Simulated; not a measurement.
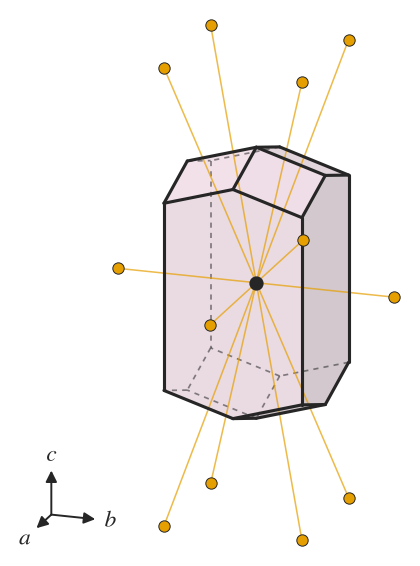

Crystal: SbPbBrO2, the input geometry of an electronic-structure calculation (not necessarily at equilibrium). The Wigner–Seitz cell of the crystal's lattice, with lines to the lattice points that define its faces. The drawing is computed from the coordinates (standard cell, symmetry found to 0.002 Å).

a = 3.932 Å, b = 3.932 Å, c = 13.003 Å, α = 90.00°, β = 90.00°, γ = 90.00°; space group I4mm, No. 107.

Q: What is the cell's combinatorial type?

A: An elongated dodecahedron: 12 faces (8 with 4 edges, 4 with 6 edges), 28 edges, 18 vertices. Its volume is that of the primitive cell, 100.5 Å³.

Q: Which lattice vectors do the faces bisect?

A:
| example | length (Å) | faces | edges of each | area (Å²) |
| --- | --- | --- | --- | --- |
| a | 3.93 | 4 | 6 | 23.2 |
| 1/2 a + 1/2 b + 1/2 c | 7.07 | 8 | 4 | 4.2 |

The PBEsol single point behind this (5 atoms in its input) took 21 s of wall time on one thread (processor not recorded). The program was a development build.
